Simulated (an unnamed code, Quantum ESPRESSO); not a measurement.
# NaI (Fm-3m): third-order response, part 2 of 3

Which lines does NaI (Fm-3m) show in Raman and infrared spectra?

Quantum ESPRESSO 8.0 development, patched; DFT LDA, scalar-relativistic, plane waves, PseudoDojo norm-conserving pseudopotentials.

So far. Step 2 (A first look): A gap of 3.3 eV opens on this mesh, so the crystal is taken as an insulator; the start stands at -1.6 GPa. Step 4 (Self-consistent run for the response): The cell stands at -0.0030 GPa, close enough for phonons. The relaxed cell has a = 6.263 Å (conventional setting).

## 5. Zone-centre response

At q = 0 one unit cell holds all displacements; symmetry groups them into irreducible representations that are solved one by one. The response to a field gives ε∞ and the Born charges, which polar modes need. Third-order response adds the Raman tensors.

Contents of ph.in:

```
phonons
&INPUTPH
  prefix = 'x'
  outdir = './tmp'
  fildyn = 'g.dyn'
  tr2_ph = 1.0d-18
  epsil  = .true.
  lraman = .true.
  elop   = .true.
/
0.000000000000 0.000000000000 0.000000000000
```

The run is started by

```sh
> OMP_NUM_THREADS=1 mpirun -n 2 ph.x -nk 2 -in ph.in > ph.out
```

The log of the run:

```text
[banners, grids, parts of the stress and lines that vanish by symmetry left out]
[banner, memory and clock lines left out]
Program PHONON v.8.0dev

     Dynamical matrices for q-points given in input
     (   1q-points):
       N         xq(1)         xq(2)         xq(3)
       1   0.000000000   0.000000000   0.000000000

     ./tmp/x.save/

     IMPORTANT: XC functional enforced from input :
     Exchange-correlation= PW
                           (   1   4   0   0   0   0   0)
     Any further DFT definition will be discarded
     Please, verify this is what you really want

     G-vector sticks info

     Reading collected, re-writing distributed wavefunctions in ./tmp/

     Number and degeneracy of irreps per q-point
       N         xq(1)         xq(2)         xq(3)   N irreps
       1   0.000000000   0.000000000   0.000000000       2
        3   3

     Calculation of q =    0.0000000   0.0000000   0.0000000

     phonons

     bravais-lattice index     =            2
     lattice parameter (alat)  =      11.8355  a.u.
     unit-cell volume          =     414.4786 (a.u.)^3
     number of atoms/cell      =            2
     number of atomic types    =            2
     kinetic-energy cut-off    =      88.0000  Ry
     charge density cut-off    =     352.0000  Ry
     convergence threshold     =      1.0E-18
     beta                      =       0.7000
     number of iterations used =            4
     Exchange-correlation= PW
                           (   1   4   0   0   0   0   0)

     celldm(1)=   11.83552  celldm(2)=    0.00000  celldm(3)=    0.00000
     celldm(4)=    0.00000  celldm(5)=    0.00000  celldm(6)=    0.00000

     crystal axes: (cart. coord. in units of alat)
               a(1) = ( -0.5000  0.0000  0.5000 )
               a(2) = (  0.0000  0.5000  0.5000 )
               a(3) = ( -0.5000  0.5000  0.0000 )

     reciprocal axes: (cart. coord. in units 2 pi/alat)
               b(1) = ( -1.0000 -1.0000  1.0000 )
               b(2) = (  1.0000  1.0000  1.0000 )
               b(3) = ( -1.0000  1.0000 -1.0000 )

     Atoms inside the unit cell:

     Cartesian axes

     site n.  atom      mass           positions (alat units)
        1  Na     22.9898   tau(    1) = (    0.00000    0.00000    0.00000  )
        2  I     126.9045   tau(    2) = (   -0.50000    0.50000    0.50000  )

     Computing dynamical matrix for
                    q = (   0.0000000   0.0000000   0.0000000 )

     49 Sym.Ops. (with q -> -q+G )

     G cutoff = 1248.9863  (  45911 G-vectors)     FFT grid: ( 50, 50, 50)
     number of k points=    16
                       cart. coord. in units 2pi/alat
        k(    1) = (   0.0000000   0.0000000   0.0000000), wk =   0.0092593
        k(    2) = (  -0.1666667   0.1666667  -0.1666667), wk =   0.0740741
        k(    3) = (  -0.3333333   0.3333333  -0.3333333), wk =   0.0740741
        [... further k-points left out ...]

     PseudoPot. # 1 for Na read from file:
     ./pseudo/Na.upf
     Pseudo is Norm-conserving, Zval =  9.0

     PseudoPot. # 2 for I  read from file:
     ./pseudo/I.upf
     Pseudo is Norm-conserving + core correction, Zval =  7.0

     Mode symmetry, O_h (m-3m)  point group:

     Electric field:
     Dielectric constant
     Born effective charges as d Force / d E
     Raman tensor
     Electro-optic tensor

     Atomic displacements:
     There are    2 irreducible representations

     Representation     1      3 modes -  To be done

     Representation     2      3 modes -  To be done

     Alpha used in Ewald sum =   2.8000

     Electric Fields Calculation

     The passes end when |ddv_scf|^2 is under  4.4E-20 (on this mesh; tr2_ph alone asks  1.0E-18)

      iter #   1   av.it.:   6.4
      thresh= 1.000E-02 alpha_mix =  0.700 |ddv_scf|^2 =  7.651E-08

      [... iterations left out ...]
      iter #   7   av.it.:  13.3
      thresh= 2.506E-10 alpha_mix =  0.700 |ddv_scf|^2 =  3.856E-20

     End of electric fields calculation

          Dielectric constant in cartesian axis

          (       3.657404759       0.000000000       0.000000000 )
          (       0.000000000       3.657404759      -0.000000000 )
          (       0.000000000      -0.000000000       3.657404759 )

          Effective charges (d Force / dE) in cartesian axis without acoustic sum rule applied (asr)

           atom    1  Na    Mean Z*:        1.16738
      Ex  (        1.16738       -0.00000       -0.00000 )
      Ey  (       -0.00000        1.16738       -0.00000 )
      Ez  (       -0.00000       -0.00000        1.16738 )
           atom    2  I     Mean Z*:       -1.17622
      Ex  (       -1.17622       -0.00000       -0.00000 )
      Ey  (       -0.00000       -1.17622        0.00000 )
      Ez  (       -0.00000        0.00000       -1.17622 )

          Effective charges Sum: Mean:       -0.00884
             -0.00884       -0.00000       -0.00000
             -0.00000       -0.00884       -0.00000
             -0.00000        0.00000       -0.00884

          Effective charges (d Force / dE) in cartesian axis with asr applied:
           atom    1  Na    Mean Z*:        1.17180
      E*x (        1.17180       -0.00000       -0.00000 )
      E*y (       -0.00000        1.17180       -0.00000 )
      E*z (       -0.00000       -0.00000        1.17180 )
           atom    2  I     Mean Z*:       -1.17180
      E*x (       -1.17180        0.00000        0.00000 )
      E*y (        0.00000       -1.17180        0.00000 )
      E*z (        0.00000        0.00000       -1.17180 )

     Calling punch_plot_e
     Writing on file  drho

     Computing Pc [DH,Drho] |psi>

     Derivative coefficient:  0.001000    Threshold: 1.00E-12
     Message from routine dhdrhopsi:
     some bands at k + dk did not converge to eth_ns: the Raman tensors may be inaccurate, compare with a run at another eth_ns or dek
     Non-scf  u_k: avg # of iterations = 12.6
     Non-scf Du_k: avg # of iterations = 28.2

          Dielectric constant from finite-differences

          (       3.657215897       0.000000000       0.000000000 )
          (       0.000000000       3.657215897      -0.000000000 )
          (       0.000000000      -0.000000000       3.657215897 )

              Electro-optic tensor is defined as
            the derivative of the dielectric tensor
              with respect to one electric field
                 units are Rydberg a.u.

            to obtain the static chi^2 multiply by 1/2

            to convert to pm/Volt multiply per 2.7502

          Electro-optic tensor in cartesian axis:

          (       0.000000000      -0.000000000       0.000000000 )
          (      -0.000000000       0.000000000       0.000000000 )
          (       0.000000000       0.000000000       0.000000000 )

          (       0.000000000      -0.000000000       0.000000000 )
          (      -0.000000000       0.000000000      -0.000000000 )
          (       0.000000000      -0.000000000       0.000000000 )

          (      -0.000000000       0.000000000       0.000000000 )
          (      -0.000000000       0.000000000      -0.000000000 )
          (       0.000000000       0.000000000       0.000000000 )

          Electro-optic tensor: contribution #   1

          (       0.000000000       0.000000000       0.000000000 )
          (       0.000000000      -0.000000000       0.000000000 )
          (       0.000000000       0.000000000       0.000000000 )

          (       0.000000000      -0.000000000       0.000000000 )
          (      -0.000000000      -0.000000000      -0.000000000 )
          (       0.000000000      -0.000000000       0.000000000 )

          (       0.000000000       0.000000000       0.000000000 )
          (       0.000000000      -0.000000000       0.000000000 )
          (       0.000000000       0.000000000       0.000000000 )

          Electro-optic tensor: contribution #   2

          (      -0.000000000       0.000000000       0.000000000 )
          (       0.000000000       0.000000000      -0.000000000 )
          (      -0.000000000      -0.000000000       0.000000000 )

          (      -0.000000000      -0.000000000       0.000000000 )
          (       0.000000000      -0.000000000       0.000000000 )
          (      -0.000000000      -0.000000000      -0.000000000 )

          (       0.000000000       0.000000000      -0.000000000 )
          (       0.000000000       0.000000000      -0.000000000 )
          (      -0.000000000      -0.000000000       0.000000000 )

     Computing Second order response

      iter #   1   av.it.:   8.7
      thresh= 1.000E-02 alpha_mix =  0.700 |ddv_scf|^2 =  1.857E-07

      [... iterations left out ...]
      iter #   9   av.it.:  13.5
      thresh= 5.378E-11 alpha_mix =  0.700 |ddv_scf|^2 =  3.781E-21

          Raman tensor (au^-1) in cartesian axis

           atom      1
          (      -0.000000000       0.000000000      -0.000000000 )
          (      -0.000000000       0.000000000      -0.000000000 )
          (      -0.000000000       0.000000000      -0.000000000 )

          (       0.000000000      -0.000000000       0.000000000 )
          (      -0.000000000      -0.000000000       0.000000000 )
          (      -0.000000000       0.000000000      -0.000000000 )

          (       0.000000000       0.000000000      -0.000000000 )
          (      -0.000000000      -0.000000000      -0.000000000 )
          (       0.000000000      -0.000000000       0.000000000 )

           atom      2
          (      -0.000000000      -0.000000000      -0.000000000 )
          (      -0.000000000      -0.000000000      -0.000000000 )
          (      -0.000000000      -0.000000000      -0.000000000 )

          (      -0.000000000      -0.000000000       0.000000000 )
          (      -0.000000000      -0.000000000       0.000000000 )
          (       0.000000000       0.000000000       0.000000000 )

          (      -0.000000000      -0.000000000      -0.000000000 )
          (      -0.000000000      -0.000000000      -0.000000000 )
          (      -0.000000000      -0.000000000       0.000000000 )

     Raman tensor (A^2)

     atom #    1    pol.  1
     -0.666592299365E-21      0.121794753456E-20     -0.114536728420E-20
     -0.574911983120E-21      0.668502305954E-22     -0.727712510195E-21
     -0.106387366976E-20      0.168717248645E-21     -0.890699739076E-21
     atom #    1    pol.  2
      0.413198091966E-21     -0.114536728420E-20      0.127906774539E-20
     -0.445668203969E-23     -0.215385076290E-20      0.118738742915E-20
[...]
atom #    1    pol.  3
[...]
atom #    2    pol.  1
[...]
atom #    2    pol.  2
[...]
atom #    2    pol.  3
[...]
-0.126553853206E-20     -0.110509797863E-20      0.525251811821E-23

     Representation #   1 modes #   1   2   3

     Self-consistent Calculation

     The passes end when |ddv_scf|^2 is under  4.4E-20 (on this mesh; tr2_ph alone asks  1.0E-18)

      iter #   1   av.it.:   5.8
      thresh= 1.000E-02 alpha_mix =  0.700 |ddv_scf|^2 =  3.846E-08

      [... iterations left out ...]
      iter #   8   av.it.:  13.5
      thresh= 2.223E-11 alpha_mix =  0.700 |ddv_scf|^2 =  2.164E-21

     End of self-consistent calculation

     Convergence has been achieved

     Representation #   2 modes #   4   5   6

     Self-consistent Calculation

     The passes end when |ddv_scf|^2 is under  4.4E-20 (on this mesh; tr2_ph alone asks  1.0E-18)

      iter #   1   av.it.:   7.9
      thresh= 1.000E-02 alpha_mix =  0.700 |ddv_scf|^2 =  6.003E-07

      [... iterations left out ...]
      iter #   8   av.it.:  13.5
      thresh= 1.865E-10 alpha_mix =  0.700 |ddv_scf|^2 =  8.630E-21

     End of self-consistent calculation

     Convergence has been achieved

     Number of q in the star =    1
     List of q in the star:
          1   0.000000000   0.000000000   0.000000000

          Dielectric constant in cartesian axis

          (       3.657404759       0.000000000       0.000000000 )
          (       0.000000000       3.657404759      -0.000000000 )
          (       0.000000000      -0.000000000       3.657404759 )

          Effective charges (d Force / dE) in cartesian axis without acoustic sum rule applied (asr)

           atom    1  Na    Mean Z*:        1.16738
      Ex  (        1.16738       -0.00000       -0.00000 )
      Ey  (       -0.00000        1.16738       -0.00000 )
      Ez  (       -0.00000       -0.00000        1.16738 )
           atom    2  I     Mean Z*:       -1.17622
      Ex  (       -1.17622       -0.00000       -0.00000 )
      Ey  (       -0.00000       -1.17622        0.00000 )
      Ez  (       -0.00000        0.00000       -1.17622 )

          Effective charges Sum: Mean:       -0.00884
             -0.00884       -0.00000       -0.00000
             -0.00000       -0.00884       -0.00000
             -0.00000        0.00000       -0.00884

          Effective charges (d Force / dE) in cartesian axis with asr applied:
           atom    1  Na    Mean Z*:        1.17180
      E*x (        1.17180       -0.00000       -0.00000 )
      E*y (       -0.00000        1.17180       -0.00000 )
      E*z (       -0.00000       -0.00000        1.17180 )
           atom    2  I     Mean Z*:       -1.17180
      E*x (       -1.17180        0.00000        0.00000 )
      E*y (        0.00000       -1.17180        0.00000 )
      E*z (        0.00000        0.00000       -1.17180 )

     Diagonalizing the dynamical matrix

     q = (    0.000000000   0.000000000   0.000000000 )

 **************************************************************************
     freq (    1) =       0.110650 [THz] =       3.690874 [cm-1]
     freq (    2) =       0.110650 [THz] =       3.690874 [cm-1]
     freq (    3) =       0.110650 [THz] =       3.690874 [cm-1]
     freq (    4) =       3.911625 [THz] =     130.477763 [cm-1]
     freq (    5) =       3.911625 [THz] =     130.477763 [cm-1]
     freq (    6) =       3.911625 [THz] =     130.477763 [cm-1]
 **************************************************************************

     Mode symmetry, O_h (m-3m)  point group:

     freq (   1-   3) =          3.7  [cm-1]   --> T_1u G_15  G_4- I
     freq (   4-   6) =        130.5  [cm-1]   --> T_1u G_15  G_4- I
```

This step gave:

```
miss of the charge sum rule                                       : 0.008840 e
largest acoustic frequency at the zone centre before the sum rule : 3.69 cm⁻¹
highest optical zone-centre mode (no LO-TO term)                  : 130.5 cm⁻¹
lowest optical zone-centre mode                                   : 130.5 cm⁻¹
mean high-frequency dielectric constant                           : 3.657
largest Born charge in size (third of the trace)                  : 1.176 e
```

Born charge (rows field, columns displacement), before the sum rule (e), principal values of the symmetric part by kind of site:

```tsv
atom	atoms with these values	low	middle	high	mean
Na1	1	1.17	1.17	1.17	1.17
I2	1	-1.18	-1.18	-1.18	-1.18
```

In full for Na1:

```
1.17 0.00 0.00
0.00 1.17 0.00
0.00 0.00 1.17
```

High-frequency dielectric tensor:

```
3.66 0.00 0.00
0.00 3.66 0.00
0.00 0.00 3.66
```

The acoustic modes at Γ come out as far as 3.7 cm⁻¹ from zero, where they should vanish, a small numerical error; the Born charges miss their sum rule by 0.0088 e, which is good.

## 6. Modes with the sum rule

A rigid shift of the crystal must cost nothing, but grids and finite bases break this; the acoustic sum rule is imposed before the matrix is diagonalised again. With Born charges the intensities follow, and the static dielectric tensor.

Contents of dynmat.in:

```
&INPUT
  fildyn = 'g.dyn'
  asr    = 'simple'
  fileig = 'dynmat.eig'
  lperm  = .true.
/
```

The run is started by

```sh
> dynmat.x -in dynmat.in > dynmat.out
```

The log of the run:

```text
[banner, memory and clock lines left out]
Program DYNMAT v.8.0dev

     Reading Dynamical Matrix from file g.dyn
     ...Force constants read
     ...epsilon and Z* read
     ...Raman cross sections read
     A direction for q was not specified:TO-LO splitting will be absent

     Polarizability (A^3 units)
     multiply by 0.530278 for Clausius-Mossotti correction (not under assume_isolated = 'mt')
        12.988331    0.000000    0.000000
         0.000000   12.988331   -0.000000
         0.000000   -0.000000   12.988331

     IR activities are in (D/A)^2/amu units

# mode   [cm-1]    [THz]      IR
    1     -0.00   -0.0000    0.0000
    2     -0.00   -0.0000    0.0000
    3      0.00    0.0000    0.0000
    4    130.19    3.9030    1.6276
    5    130.19    3.9030    1.6276
    6    130.19    3.9030    1.6276

Electronic dielectric permittivity tensor (relative, adimensional)
         3.657405    0.000000    0.000000
         0.000000    3.657405   -0.000000
         0.000000   -0.000000    3.657405

 ... with zone-center polar mode contributions
         6.992038    0.000000    0.000000
         0.000000    6.992038    0.000000
         0.000000    0.000000    6.992038
```

This step gave:

- highest optical zone-centre mode (no LO-TO term): 130.2 cm⁻¹
- lowest optical zone-centre mode: 130.2 cm⁻¹
- mean static dielectric constant: 6.992

Unit eigenvectors of the mass-weighted matrix after the sum rule; no LO-TO term. The modes at Γ (shares of kinetic energy by element, %):

```tsv
mode	frequency (cm⁻¹)	symmetry	Na %	I %
1	0.0	acoustic	15	85
2	0.0	acoustic	15	85
3	0.0	acoustic	15	85
4	130.2	T1u	85	15
5	130.2	T1u	85	15
6	130.2	T1u	85	15
```

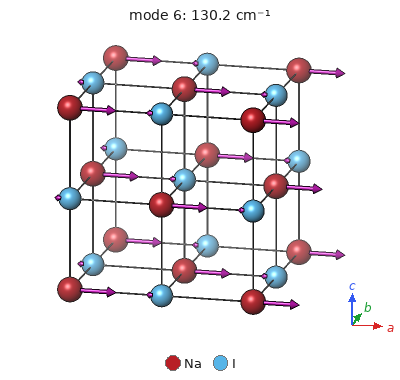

Displacement patterns of mode 6 at Γ; arrows are exaggerated. Some periodic images of atoms are drawn too.

Degenerate modes summed, no LO-TO term. Lines of the infrared spectrum (strongest = 100):

```tsv
position (cm⁻¹)	lines merged	label	IR intensity, relative
130	3	T1u	100
```

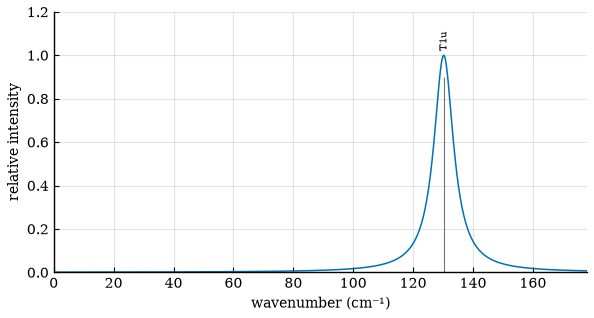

The infrared spectrum, broadened with Lorentzians of width 8 cm⁻¹; bars mark the lines.

Static dielectric tensor (ions relaxed, fixed cell):

```
6.99 0.00 0.00
0.00 6.99 0.00
0.00 0.00 6.99
```

The rule moves no optical mode by more than 0.3 cm⁻¹.

## 7. Sum rules set otherwise: a sum rule for molecules or wires on a crystal

This rule also removes rotations, which suits molecules and not a crystal; it is tried to see the harm.

Contents of dynmat.in:

```
&INPUT
  fildyn = 'g.dyn'
  asr    = 'zero-dim'
  fileig = 'dynmat.eig'
  lperm  = .true.
/
```

The run is started by

```sh
> dynmat.x -in dynmat.in > dynmat.out
```

The log of the run:

```text
[banner, memory and clock lines left out]
Program DYNMAT v.8.0dev

     Reading Dynamical Matrix from file g.dyn
     ...Force constants read
     ...epsilon and Z* read
     ...Raman cross sections read
     Warning: this looks like a crystal, not a molecule in a box: use asr = 'crystal'
     Acoustic Sum Rule: || Z*(ASR) - Z*(orig)|| =    1.083005E-02
     Acoustic Sum Rule: ||dyn(ASR) - dyn(orig)||=    7.073217E-02
     Message from routine dynmat:
     WARNING: the charges keep any dipole. Ignore the strengths of the modes set to zero; with q typed a rigid rotation may get a frequency
     A direction for q was not specified:TO-LO splitting will be absent

     Polarizability (A^3 units)
     multiply by 0.530278 for Clausius-Mossotti correction (not under assume_isolated = 'mt')
        12.988331    0.000000    0.000000
         0.000000   12.988331   -0.000000
         0.000000   -0.000000   12.988331

     IR activities are in (D/A)^2/amu units

# mode   [cm-1]    [THz]      IR
    1     -0.00   -0.0000    0.9895
    2     -0.00   -0.0000    1.0322
    3     -0.00   -0.0000    0.2691
    4      0.00    0.0000    0.4713
    5      0.00    0.0000    0.4932
    6    130.29    3.9060    1.6276

Electronic dielectric permittivity tensor (relative, adimensional)
         3.657405    0.000000    0.000000
         0.000000    3.657405   -0.000000
         0.000000   -0.000000    3.657405

 ... with zone-center polar mode contributions
         4.767224   -1.109820   -1.109820
        -1.109820    4.767224    1.109820
        -1.109820    1.109820    4.767224
```

The run ended normally, but on settings that are not sound.

The fault: a sum rule for molecules or wires on a crystal; 2 optical modes are projected out to zero frequency, as if they were rotations, and the static dielectric tensor is spoilt.

For a crystal the rule has to be 'simple' or 'crystal'.

Zone-centre frequencies as printed; negative means imaginary. Modes:

```tsv
mode	frequency (cm⁻¹)
1	0
2	0
3	0
4	0
5	0
6	130.3
```

[end of part 2 of 3]

[Host names and launcher messages were left out of these logs when they were recorded.]

[Logs are printed without paths, hosts, clocks, repeated set-up lines and the standing remarks that a program may print on its own settings, such as how far it seeks lower states.]

[Hosts, paths, dates, database ids (printed as entryN), source tags and the programs' standing remarks are cut or masked in the printed files.]
